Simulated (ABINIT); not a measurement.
KCl (Pm-3m), treated twice.

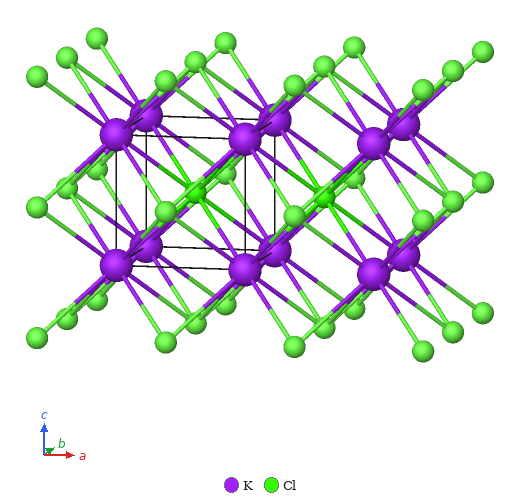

The structure (potassium purple, chlorine green). 2×1×1 cells are drawn. Some periodic images of atoms are drawn too.

The structure is cubic, space group Pm-3m (No. 221). Conventional cell: a = 3.839 Å, b = 3.839 Å, c = 3.839 Å, α = 90.00°, β = 90.00°, γ = 90.00°. Nearest to K lie 8 Cl at 3.32 Å. Cl has 8 K at 3.32 Å nearest. Farther neighbours and most contacts between anions are not listed.

```cif
data_structure
_symmetry_space_group_name_H-M 'P 1'
_symmetry_Int_Tables_number 1
_cell_length_a 3.8392
_cell_length_b 3.8392
_cell_length_c 3.8392
_cell_angle_alpha 90.000
_cell_angle_beta 90.000
_cell_angle_gamma 90.000
_cell_volume 56.59
loop_
_atom_site_label
_atom_site_type_symbol
_atom_site_fract_x
_atom_site_fract_y
_atom_site_fract_z
_atom_site_occupancy
K1 K 0.00000 0.00000 0.00000 1
Cl2 Cl 0.50000 0.50000 0.50000 1
```

The cell and positions are those that the Materials Project relaxed with its own functionals (PBE, PBE+U or r2SCAN), kept fixed. This is not the form that KCl usually takes at ambient conditions.

The first (ABINIT, G0W0 on LDA, norm-conserving files, 4×4×4 mesh, 50 bands, screening to 108.8 eV, Godby-Needs plasmon pole) moved the gap on the mesh from 4.36 eV to 7.35 eV.

Q: What gap does the second give (ABINIT, QSGW on LDA, norm-conserving files, 4×4×4 mesh, 50 bands, screening to 108.8 eV, Godby-Needs plasmon pole, carried to self-consistency)?

8.57 eV, that is +1.22 eV from the first. Updating levels and orbitals weakens the screening, and without vertex terms the gap overshoots.

The 4×4×4 mesh is coarse for this cell, which bears on the long-range parts of exchange and screening.

In the updated screening the q = 0 part is built from Kohn-Sham bands under a rigid shift, the other q from the quasiparticle levels.

Measured cost of this study's runs, whether or not they are used above (ABINIT, LDA, KCl, 2 atoms, cutoff 32 Ha), all on 4 MPI ranks of Arm Neoverse V2, shared host:

| run | k-mesh | bands | screening cutoff | frequencies | runs | wall time |
| --- | --- | --- | --- | --- | --- | --- |
| SCF | 6×6×6 | – | – | – | 1 | 6.9 s |
| states at fixed density | 4×4×4 | 54 | – | – | 1 | 12 s |
| screening | 4×4×4 | 50 | 4 Ha | plasmon pole | 1 | 6.8 s |
| G0W0 self-energy | 4×4×4 | 50 | 4 Ha | plasmon pole | 1 | 4 s |
| QSGW self-energy, one cycle | 4×4×4 | 50 | 4 Ha | plasmon pole | 8 | 52 to 56 s each |
| screening, one cycle | 4×4×4 | 50 | 4 Ha | plasmon pole | 14 | 2.9 to 6.3 s each |

Each time is that of one step. Some steps read the files of earlier runs, which need not all be listed here.

[Paths, hosts, dates, memory and timing lines, banners, echoed tables and standing remarks are left out of the program output.]

[Logs are printed without paths, hosts, clocks, repeated set-up lines and the standing remarks that a program may print on its own settings, such as how far it seeks lower states.]

[Runs of the session that timed out or met a known fault of the program may be left out.]

[Hosts, paths, dates, database ids (printed as entryN), source tags and the programs' standing remarks are cut or masked in the printed files.]

[G0W0 gaps are taken among the corrected bands and points alone; a level outside them can change the order at an edge.]

[Where the unnamed code stands beside ABINIT at settings called matched, ABINIT's density can come from a denser mesh and the files from another edition; pairs whose starting gaps differed by over 0.03 eV were left out, so agreement reads better than it is.]
